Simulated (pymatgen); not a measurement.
# Which form of Cu₉S₅?

Cu₉S₅ is shown here in two structures: triclinic P1 with a = 5.792 Å, b = 6.510 Å, c = 6.522 Å, α = 79.6°, β = 64.3° and γ = 64.0°, and triclinic P1̄ with a = 6.725 Å, b = 7.769 Å, c = 8.703 Å, α = 77.1°, β = 75.0° and γ = 73.3°; both cells were computed by DFT. Both are simulations from the crystal structure: Cu Kα₁ radiation (1.5406 Å), from 0° to 25°, kinematic theory, the atoms at rest. Lines under 0.5 % of the strongest are left out.

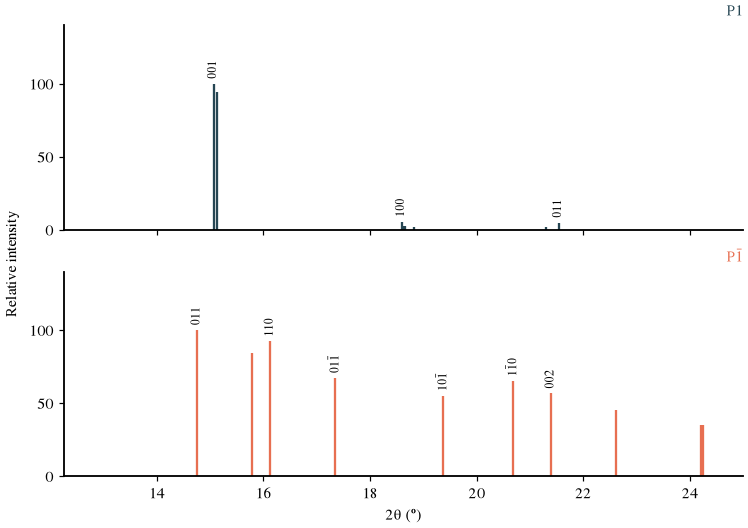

A line at 16.13° (92 %) points to P1̄: P1 has none within 0.6° of it. The P1 form takes 14.2 Å³ an atom, the P1̄ form 14.8 Å³. The simulation doesn't tell which of the two is stable.

What the underlying runs cost (pymatgen, X-ray powder pattern, Cu9S5): 2 runs, 1.4 to 1.5 s each, on 1 thread of Arm Neoverse V1, shared host.
